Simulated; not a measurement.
# B₂Si+ (doublet): wave-function methods side by side, cc-pVDZ, part 2 of 2

Gaussian basis; cc-pVDZ, core rule «outside noble gas», up to 7 orbitals frozen. The steps go on from the part before.

### 7 CCSDT(Q) on ROHF

in.yaml

```yaml
crystal:
  periodic: [false, false, false]
  atoms:
    - {symbol: B, position_ang: [0.000000, 0.000000, -1.652467]}
    - {symbol: B, position_ang: [0.000000, 0.000000, -0.109467]}
    - {symbol: Si, position_ang: [0.000000, 0.000000, 1.761933]}
basis:
  gaussian: {orbitals: cc-pVDZ}
total_charge: 1
magnetization: {spin_polarized: false, initial_magnetization: 1}
correlation: {method: ccsdt_q, electrons: outside_noble_gas}
```

The run is started by

```sh
dft run in.yaml --threads 1 --pin off --events-out ev --progress --plain --max-ram 2393MiB
```

The log of the run (excerpt; [...] marks lines left out):

```text
Functional definition: HF
  name "HF"
  cite "Fock, Z. Phys. 61, 126 (1930) doi:10.1007/BF01340294"
  parent pbe
[...]
818 factors; integrals over basis functions are off by at most 1.6e-7 eV
[...]
mean field -9191.42041600 eV, -337.7784701196 hartree, gradient 7.3e-7 eV, S^2 0.750000; 13 other end points of the search recorded, 0 dependent functions left out
[...]
determinant -9191.42041600 eV, -337.7784701196 hartree, with singles and doubles -9196.89774070 eV, -337.9797580897 hartree
determinant -9190.08886521 eV, -337.7295365303 hartree, with singles and doubles -9196.46247596 eV, -337.9637624055 hartree
determinant -9190.08886519 eV, -337.7295365297 hartree, with singles and doubles -9196.46244624 eV, -337.9637613132 hartree
determinant -9189.84862117 eV, -337.7207077249 hartree, with singles and doubles -9195.42666690 eV, -337.9256971246 hartree
[...]
determinant -9190.08886519 eV, -337.7295365297 hartree, with singles and doubles -9196.59177726 eV, -337.9685141403 hartree
determinant -9190.08886521 eV, -337.7295365303 hartree, with singles and doubles -9196.46247699 eV, -337.9637624432 hartree
determinant -9190.08886521 eV, -337.7295365303 hartree, with singles and doubles -9196.59178296 eV, -337.9685143498 hartree
[...]
unrestricted determinant -9192.44395480 eV, -337.8160844768 hartree, S^2 1.7695
7 core orbitals not correlated: weight in the atoms' cores, before any rotation towards them, 1.000 or more for the frozen orbitals, at most 0.000 for the correlated occupied ones
reference -9191.42041600 eV, -337.7784701196 hartree; 5, 4 occupied and 34, 35 virtual orbitals, 818 factors
second order -4.24738528 eV of doubles, -0.02521533 eV of singles
cycle   1  -5.00980729 eV  change   -7.4e-1 eV  update   1.1e-1
[...]
cycle  51  -5.86413399 eV  change    1.3e-7 eV  update   3.3e-7
perturbative correction -0.06583214 eV, -0.0024192867 hartree
Total energy: -9197.35038214 eV, -337.9963923555 hartree
```

Wall time 61 s (1 thread of Arm Neoverse V1, shared host); peak memory 0.44 GiB.

From the report: correlation -5.9300 eV; T1 0.039; largest double amplitude 0.46.

### 8 CCSDT(Q) on UHF

in.yaml, as its differences from that of step 7:

```diff
@@ -9,3 +9,3 @@
 total_charge: 1
-magnetization: {spin_polarized: false, initial_magnetization: 1}
+magnetization: {spin_polarized: true, initial_magnetization: 1}
 correlation: {method: ccsdt_q, electrons: outside_noble_gas}
```

Same command.

The log of the run (excerpt; [...] marks lines left out):

```text
Functional definition: HF
  name "HF"
  cite "Fock, Z. Phys. 61, 126 (1930) doi:10.1007/BF01340294"
  parent pbe
[...]
818 factors; integrals over basis functions are off by at most 1.6e-7 eV
[...]
mean field -9192.44395480 eV, -337.8160844768 hartree, gradient 7.4e-9 eV, S^2 1.769526; 31 other end points of the search recorded, 0 dependent functions left out
determinant -9192.44395480 eV, -337.8160844768 hartree, with singles and doubles -9197.36836681 eV, -337.9970532800 hartree
determinant -9192.37914669 eV, -337.8137028225 hartree, with singles and doubles -9197.31627796 eV, -337.9951390500 hartree
determinant -9192.36557115 eV, -337.8132039305 hartree, with singles and doubles -9197.33389433 eV, -337.9957864397 hartree
determinant -9191.76553545 eV, -337.7911530254 hartree, with singles and doubles -9196.89127940 eV, -337.9795206413 hartree
[...]
determinant -9192.36557115 eV, -337.8132039305 hartree, with singles and doubles -9197.34792027 eV, -337.9963018836 hartree
determinant -9191.76553545 eV, -337.7911530254 hartree, with singles and doubles -9196.90553666 eV, -337.9800445858 hartree
7 core orbitals not correlated: weight in the atoms' cores, before any rotation towards them, 1.000 or more for the frozen orbitals, at most 0.000 for the correlated occupied ones
reference -9192.44395480 eV, -337.8160844768 hartree; 5, 4 occupied and 34, 35 virtual orbitals, 818 factors
second order -3.79126025 eV of doubles, -0.00000000 eV of singles
cycle   1  -4.51115411 eV  change   -7.2e-1 eV  update   9.4e-2
[...]
cycle  38  -5.50278323 eV  change   -3.6e-8 eV  update   1.1e-7
perturbative correction -0.15085310 eV, -0.0055437490 hartree
WARN: the results are in doubt because among natural orbitals full CI differs from the method by +0.681 eV
Total energy: -9198.09759113 eV, -338.0238517794 hartree
In doubt: among natural orbitals full CI differs from the method by +0.681 eV
```

It took 57 s on 1 thread of Arm Neoverse V1, shared host; peak memory 0.31 GiB.

From the report: ⟨S²⟩ of the determinant 1.770 (pure doublet: 0.75); correlation -5.6536 eV; T1 0.037; largest double amplitude 0.62. The determinant of CCSDT(Q) (⟨S²⟩ 1.77) is far from a pure spin state, so its energy mixes those of several spin states; high orders of coupled cluster remove much of that, low ones don't. The program marks this result as in doubt; its last lines say why.

### 9 CASSCF and MRCISD+Q, 9 electrons in 9 orbitals

in.yaml, as its differences from that of step 8:

```diff
@@ -9,3 +9,3 @@
 total_charge: 1
-magnetization: {spin_polarized: true, initial_magnetization: 1}
-correlation: {method: ccsdt_q, electrons: outside_noble_gas}
+magnetization: {spin_polarized: false, initial_magnetization: 1}
+correlation: {method: fic_mrcisd_q, electrons: outside_noble_gas, active_space: {window: {electrons: 9, orbitals: 9}}}
```

The command is unchanged.

The log of the run (excerpt; [...] marks lines left out):

```text
Functional definition: HF
  name "HF"
  cite "Fock, Z. Phys. 61, 126 (1930) doi:10.1007/BF01340294"
  parent pbe
[...]
451 factors; integrals over basis functions are off by at most 1.3e-3 eV
[...]
mean field -9191.42040605 eV, -337.7784697537 hartree, gradient 7.4e-7 eV, S^2 0.750000; 13 other end points of the search recorded, 0 dependent functions left out
reference -9191.42040605 eV, -337.7784697537 hartree; 12, 11 occupied and 34, 35 virtual orbitals, 451 factors
state -9193.60410870 eV, -337.8587193461 hartree
contracted CI cycle   1: correlation 0.00000000 eV, 0.0000000000 hartree, residual 1.24e1 eV
contracted CI cycle   2: correlation -3.10731925 eV, -0.1141918761 hartree, residual 3.01e0 eV
contracted CI cycle   3: correlation -3.30680004 eV, -0.1215226599 hartree, residual 9.69e-1 eV
contracted CI cycle   4: correlation -3.33167774 eV, -0.1224368988 hartree, residual 4.20e-1 eV
contracted CI cycle   5: correlation -3.33664083 eV, -0.1226192888 hartree, residual 1.80e-1 eV
contracted CI cycle   6: correlation -3.33772575 eV, -0.1226591589 hartree, residual 1.05e-1 eV
contracted CI cycle   7: correlation -3.33820532 eV, -0.1226767830 hartree, residual 7.62e-2 eV
contracted CI cycle   8: correlation -3.33842234 eV, -0.1226847582 hartree, residual 4.72e-2 eV
contracted CI cycle   9: correlation -3.33849689 eV, -0.1226874980 hartree, residual 2.60e-2 eV
contracted CI cycle  10: correlation -3.33851645 eV, -0.1226882165 hartree, residual 1.19e-2 eV
contracted CI cycle  11: correlation -3.33851997 eV, -0.1226883461 hartree, residual 4.71e-3 eV
contracted CI cycle  12: correlation -3.33852053 eV, -0.1226883667 hartree, residual 1.84e-3 eV
contracted CI cycle  13: correlation -3.33852061 eV, -0.1226883696 hartree, residual 6.60e-4 eV
state -9193.60410870 eV, -337.8587193461 hartree; corrected -9197.23617154 eV, -337.9921951936 hartree
Total energy: -9197.23617154 eV, -337.9921951936 hartree
```

It took 29 s on 1 thread of Arm Neoverse V1, shared host; peak memory 0.35 GiB.

From the report: 3,920 determinants; active occupations 1.99, 1.98, 1.91, 1.85, 1.00, 0.14, 0.07, 0.03, 0.02.

### 10 CASSCF and NEVPT2, 9 electrons in 9 orbitals

in.yaml, as its differences from that of step 9:

```diff
@@ -10,2 +10,2 @@
 magnetization: {spin_polarized: false, initial_magnetization: 1}
-correlation: {method: fic_mrcisd_q, electrons: outside_noble_gas, active_space: {window: {electrons: 9, orbitals: 9}}}
+correlation: {method: sc_nevpt2, electrons: outside_noble_gas, active_space: {window: {electrons: 9, orbitals: 9}}}
```

Launched as before.

The log of the run (excerpt; [...] marks lines left out):

```text
Functional definition: HF
  name "HF"
  cite "Fock, Z. Phys. 61, 126 (1930) doi:10.1007/BF01340294"
  parent pbe
[...]
451 factors; integrals over basis functions are off by at most 1.3e-3 eV
[...]
mean field -9191.42040605 eV, -337.7784697537 hartree, gradient 7.4e-7 eV, S^2 0.750000; 13 other end points of the search recorded, 0 dependent functions left out
reference -9191.42040605 eV, -337.7784697537 hartree; 12, 11 occupied and 34, 35 virtual orbitals, 451 factors
state -9193.60410870 eV, -337.8587193461 hartree
state -9193.60410870 eV, -337.8587193461 hartree; corrected -9196.08318720 eV, -337.9498238004 hartree
Total energy: -9196.08318720 eV, -337.9498238004 hartree
```

Run time: 27 s. Hardware: 1 thread of Arm Neoverse V1, shared host.

From the report: 3,920 determinants; active occupations 1.99, 1.98, 1.91, 1.85, 1.00, 0.14, 0.07, 0.03, 0.02.

### 11 All levels against the top one

No level here is safe as a reference; RCCSDT(Q) serves as a yardstick only. Rows without a time are mean-field rows or come out of runs for another level: lower rungs of the coupled-cluster runs, CASSCF and MRCISD of the multireference runs, or the Hartree-Fock search. The times of RCCSD(T), UCCSD(T) include forces.

Differences are taken before rounding.

```
           method  energy from the lowest ROHF (meV)  from RCCSDT(Q) (meV)   time
              ROHF                               0.0               +5930.0       
              UHF                           -1023.5               +4906.4       
             RMP2                           -4272.6               +1657.4       
             UMP2                           -4814.8               +1115.2       
             CISD                           -4962.1                +967.9  3.2 s
            RCCSD                           -5480.3                +449.7       
            UCCSD                           -5971.7                 -41.7       
         RCCSD(T)                           -5754.7                +175.2   17 s
         UCCSD(T)                           -6228.6                -298.7   24 s
          BCCD(T)                           -5755.3                +174.7   15 s
           RCCSDT                           -5864.1                 +65.8       
           UCCSDT                           -6526.3                -596.4       
        RCCSDT(Q)                           -5930.0                     0   61 s
        UCCSDT(Q)                           -6677.2                -747.2   57 s
  CASSCF frontier                           -2183.7               +3746.3       
  NEVPT2 frontier                           -4662.8               +1267.2   27 s
  MRCISD frontier                           -5522.2                +407.8       
MRCISD+Q frontier                           -5815.8                +114.2   29 s
```

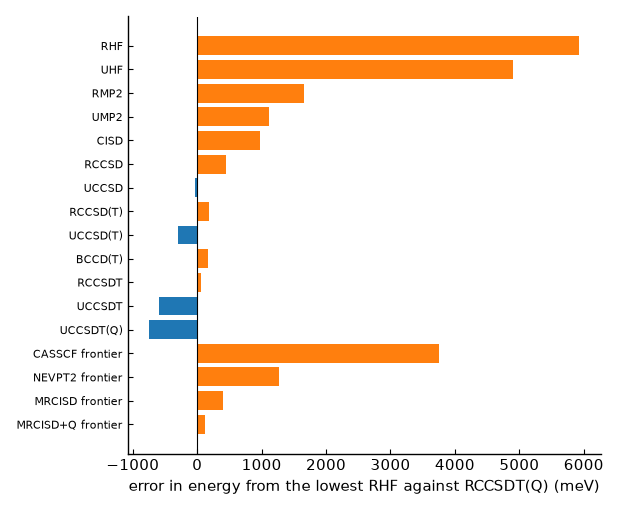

Deviations from RCCSDT(Q), method by method.

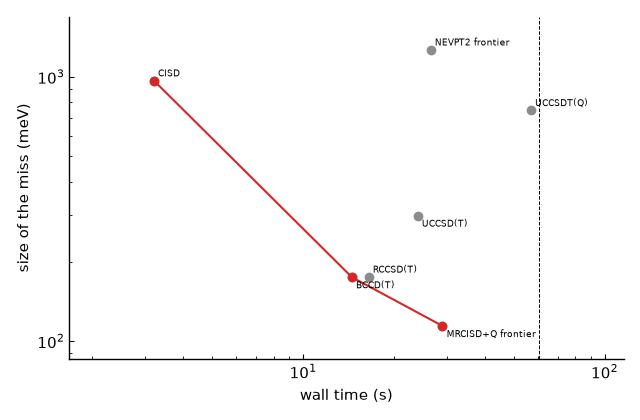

Miss against cost. Red marks the levels that no quicker level drawn beats (of those quicker than the yardstick), and the dashed line is the time of RCCSDT(Q). Times are from a shared host.

The program flags UCCSD(T), UCCSDT(Q) as in doubt (see the logs), so read those rows with care; the flags are large difference, other amplitudes.

### 12 What came out

The summary covers parts 1 to 2.

```
                        quantity        value
   RCCSDT(Q) from the ROHF energy   -5.9300 eV
             RMP2 from RCCSDT(Q)  +1657.4 meV
             UMP2 from RCCSDT(Q)  +1115.2 meV
            RCCSD from RCCSDT(Q)   +449.7 meV
         RCCSD(T) from RCCSDT(Q)   +175.2 meV
         UCCSD(T) from RCCSDT(Q)   -298.7 meV
        UCCSDT(Q) from RCCSDT(Q)   -747.2 meV
  NEVPT2 frontier from RCCSDT(Q)  +1267.2 meV
MRCISD+Q frontier from RCCSDT(Q)   +114.2 meV
                   T1 diagnostic        0.038
```

What this shows: RCCSD(T) lands +175.2 meV from the yardstick (3.0 % of the correlation energy). CCSD(T) misses by +175.2 meV on the restricted determinant and by -298.7 meV on the unrestricted one; the two need not hold the same state or core. Warnings: spin contamination.

The restricted and unrestricted ladders end 0.75 eV apart at CCSDT(Q), which points to two states or an unsound top rung; rows of one don't measure the error of the other.

With open shells the CI space here admits some higher excitations, so it is larger than plain CISD.
